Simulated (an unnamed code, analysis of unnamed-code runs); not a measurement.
# N3VH centre in diamond: local vibrational mode, HSE06, part 2 of 2

Subject: N3VH centre in diamond. Wanted: its local vibrational mode, in one set-up (HSE06, 32-site cell, PBE lattice, 420 eV, k: the zone centre alone). The model is a cell of 32 host atoms with 1 site emptied, N put on another atom's site, N put on another atom's site, N put on another atom's site and H put in between. The frequencies come from force constants among the defect atom and its neighbours, with the masses of the isotopes named. Exact exchange opens the gap, stiffens bonds and lessens the self-interaction error, at many times the cost.

unnamed code; HSE06, 32-site cell, PBE lattice, 420 eV, k: the zone centre alone.

So far: The structure; Relaxation, charge 0.

## (2) Relaxation, charge 0 (continued)

Level of this step: plane-wave PAW DFT, HSE06; relaxation of all atoms of a defect supercell (unnamed code).

Relaxation path:

```csv
step,energy less that of the first step (eV),largest force component (eV/Å)
1,0.0000,2.9817
2,-1.5826,1.3406
3,-1.8815,1.7467
4,-1.9789,0.2592
5,-1.9795,0.1455
6,-1.9833,0.0155
7,-1.9833,0.0020
```

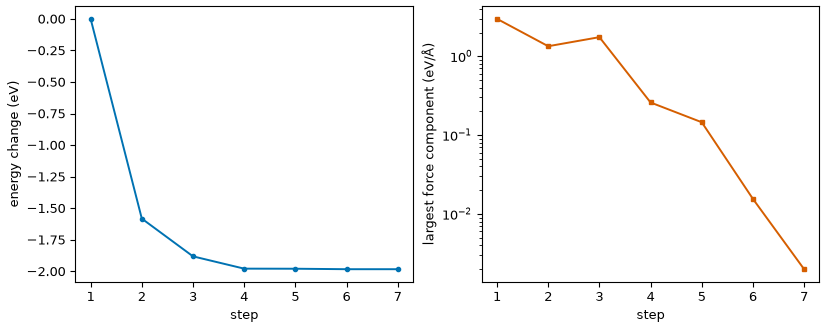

Energy and largest force along the relaxation.

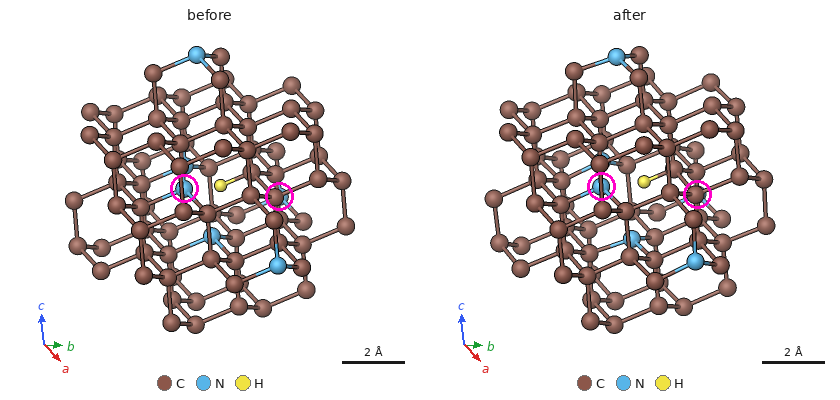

Before and after: the atoms that start within 5 Å of the centre. N25, which moves most, is ringed if it is among them.

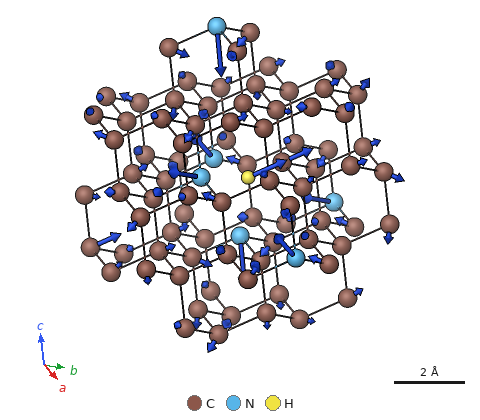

Displacements in the relaxation from the typed sites near the centre, exaggerated, the mean shift taken out; the longest in the cell stands for 0.16 Å.

The atoms that moved most (Å, from the sites as typed, ahead of the random displacement, the mean shift of all atoms taken out):

```csv
atom,dx,dy,dz,length
N25,-0.092,0.089,-0.092,0.158
N26,-0.092,-0.092,0.089,0.158
N22,0.089,-0.092,-0.092,0.158
H32,0.078,0.078,0.078,0.135
C31,0.055,0.055,0.055,0.096
C2,0.052,0.004,0.004,0.053
C6,0.004,0.004,0.052,0.053
C5,0.004,0.052,0.004,0.053
```

Neighbours of the ideal centre at the end:

```csv
atom,distance (Å)
H32,0.583
C31,1.645
N25,1.700
N22,1.704
N26,1.706
C10,2.515
C5,2.515
C13,2.516
C7,2.518
C2,2.518
C6,2.520
C14,2.521
C8,2.522
C11,2.523
C15,2.538
C4,2.539
```

Neighbours of the added atoms: H32: C31 1.06, N22 1.98, N25 1.98 Å.

Read from the output:

```yaml
free_energy: -8184.4858 eV
```

The relaxation ends 62 meV an atom lower than the displaced start, with a largest force component of 0.0020 eV/Å.

## (3) Local vibrational modes

A local mode lives on the defect and the atoms next to it, so only the sites listed in the input are displaced, which costs far fewer SCF runs than the whole cell would.

This step: plane-wave PAW DFT, HSE06; finite-displacement force constants among the atoms nearest to a defect, the others at rest.

Input file modes/input.yaml:

```yaml
crystal:
  lattice:
    - [-3.57158176, 3.57158176, 3.57158176]
    - [3.57158176, -3.57158176, 3.57158176]
    - [3.57158176, 3.57158176, -3.57158176]
  atoms:
    - { symbol: C, position: [-2.9965e-05, 0.00055545, 0.499601291] }
    - { symbol: C, position: [0.001546143, 0.25886538, 0.258042078] }
    - { symbol: C, position: [-3.0117e-05, 0.500424085, -0.000268091] }
    - { symbol: C, position: [0.002592601, 0.755868078, 0.755044342] }
    - { symbol: C, position: [0.258279446, 0.002130664, 0.258041337] }
    - { symbol: C, position: [0.258280288, 0.258864981, 0.001307323] }
    - { symbol: C, position: [0.243112187, 0.499586914, 0.741551517] }
    - { symbol: C, position: [0.243112222, 0.742375262, 0.498763188] }
    - { symbol: C, position: [0.499839642, 0.00055584, -0.000268252] }
    - { symbol: C, position: [0.499002136, 0.243697704, 0.741552375] }
    - { symbol: C, position: [0.499002253, 0.7423761, 0.242874171] }
    - { symbol: C, position: [0.755282703, 0.003178106, 0.755044252] }
    - { symbol: C, position: [0.741790312, 0.243697936, 0.498763736] }
    - { symbol: C, position: [0.741789965, 0.499586771, 0.242874159] }
    - { symbol: C, position: [0.755282932, 0.75586872, 0.002354854] }
    - { symbol: C, position: [0.00638311, 0.006968532, 0.256966858] }
    - { symbol: C, position: [0.006383077, 0.25778946, 0.006144581] }
    - { symbol: C, position: [-0.004784967, 0.500187513, 0.750637138] }
    - { symbol: C, position: [-0.004785582, 0.751460043, 0.499362934] }
    - { symbol: C, position: [0.257204691, 0.006967956, 0.006144807] }
    - { symbol: C, position: [0.24876704, 0.249352506, 0.741644468] }
    - { symbol: "N", position: [0.224480784, 0.500414757, 0.499591241] }
    - { symbol: C, position: [0.248766991, 0.742467799, 0.248528213] }
    - { symbol: C, position: [0.499601294, -0.004200317, 0.750636014] }
    - { symbol: "N", position: [0.499828635, 0.225063837, 0.499591106] }
    - { symbol: "N", position: [0.499829127, 0.50041501, 0.224241386] }
    - { symbol: C, position: [0.499601182, 0.751460289, -0.005024251] }
    - { symbol: C, position: [0.750875033, -0.00419973, 0.499363403] }
    - { symbol: C, position: [0.741883568, 0.249352489, 0.248529231] }
    - { symbol: C, position: [0.750875167, 0.500187438, -0.005022875] }
    - { symbol: C, position: [0.76585479, 0.766440394, 0.765616556] }
    - { symbol: H, position: [0.594055735, 0.594640355, 0.593818103] }
basis:
  ecutwfc: 420
  xc_grid: 2
hamiltonian:
  xc: hse06
kpoints:
  mp_grid: { grid: [1, 1, 1] }
scf:
  occupations: { method: fermi_dirac, width: 0.01 }
  max_iter: 120
output: {}
checkpoint:
  read: "../relax.run"
phonons:
  supercell: [1, 1, 1]
  displaced_sites: [30, 31]
```

The run is started by

```bash
dft run input.yaml --threads 2 --pin off --max-ram 3768MiB --backend cpu --events-out ev --progress --plain --runs-dir out
```

Numbers of over 12 decimals in the logs are rounded to 6 here.

The log of the run:

```text
[...]
Warning: the atoms were moved onto the symmetric positions of the space group found under crystal.symmetry.tolerance 1.0e-5 (fractional; [...]
Warning: basis.xc_grid 2: finite-displacement phonons take 3 at the least, and a number is run as typed, so the frequencies can be off [figures from the program's tests cut]. [...]
Warning: checkpoint.read: the run can stay near the saved state's solution: 2 site(s) moved relative to the saved geometry (max |Δs| = 1.101e-6 fractional); [...]
[...]
Crystal: 32 atoms, lattice volume = 182.239 Å³
Basis set: ecut = 420 eV, 3559 PW (Γ), exchange–correlation on 90×90×90 points (8 copies of the dense FFT grid, shifted against one another)
Bands: 96, of which v1, the nominal top of the filled ones, is band 64 counted from 1 (63 counted from 0)
Symmetry: 6 space group operations
k-points: 1
[...]
max |Σ_I F_I| component: 1.53e-6 eV/Å
--- Band table (eV) ---
[...]
--- Phonons: 4 displaced members + reference (amplitude 0.0025 Å, Σ member SCF iterations 44) ---
  symmetry images taken by strict's conditions (phonons.symmetry_images: auto; settled by no image being taken that strict refuses)
  force constants formed among 2 of 32 sites (C 30, H 31); the other 30 at rest. The modes move the named sites alone.
  the frequencies, the zero-point energy and the sums are of the block with the acoustic sum rule laid on its rows. Row sums over every site: 1.8e-4 eV/Å² at the most
  transpose residual: 3.7e-5 eV/Å²
  largest component of a force at the reference: 6.0e-4 eV/Å on a named site, 2.0e-3 eV/Å on a site at rest
  frequencies among the named sites at Γ of the cell (cm⁻¹): 875.48 984.67 984.67 1401.13 1401.13 3345.27
  unstable modes among the named sites: 0
  frequencies as built, with no sum rule (cm⁻¹): 875.48 984.67 984.67 1401.13 1401.13 3345.28
  zero-point energy: 0.557456 eV/cell   skipped modes (ω ≤ 0): 0
  not written: the harmonic force-constant file, the file of eigenvectors (these modes' are written with the force constants), the density of states and the dispersion, which are of every site
[key lines of the parts left out:]
Free energy (F): -8184.485770 eV
Fermi energy:    15.052474 eV
```

Run time: 25 s. Hardware: 2 threads of Intel Xeon Platinum 8559C (Emerald Rapids), shared host; peak memory 0.62 GiB; 47 s of CPU time.

The column dr2 measures how far the density is from self-consistency, as an energy; F and HF (Harris–Foulkes) agree once it is small.

Read from the output:

* free energy: -8184.4858 eV

The modes with the largest weight on the probed atoms (the light atom of a pair), for the masses of each isotope. Modes of the displaced atoms (local only where they lie over the host's phonons):

```csv
isotopes,mode (cm⁻¹),share of the defect atoms
H,3346,0.925
H,1401,0.819
H,1401,0.819
```

## (4) Results

```json
{
 "distance from the defect atom to its nearest neighbour": "1.063 Å",
 "C-H stretch, 1H": "3346 cm⁻¹",
 "C-H bend, 1H": "1401 cm⁻¹",
 "time of the whole chain": "50 s on 2 threads"
}
```

**Reading.** C-H stretch, 1H: computed 3346 cm⁻¹, measured 3107 cm⁻¹; 239 cm⁻¹ (8 %) above the measurement. C-H bend, 1H: computed 1401 cm⁻¹, measured 1405 cm⁻¹; 4 cm⁻¹ (0 %) below the measurement. The computed value is harmonic, while the measured line is the anharmonic fundamental, which for X–H stretches usually lies a few per cent lower. Only the named neighbours move, so modes near the host's band are approximate. Limits: the zone centre alone is a coarse sampling for this cell; the periodic copies of the defect are only 6.2 Å apart.

[Logs are printed without paths, hosts, clocks, repeated set-up lines and the standing remarks that a program may print on its own settings, such as how far it seeks lower states.]

[Hosts, paths, dates, database ids (printed as entryN), source tags and the programs' standing remarks are cut or masked in the printed files.]

[For some hosts the program warned that the k-mesh of the response run may be too coarse for force constants and the static dielectric constant; such warnings are not shown here.]
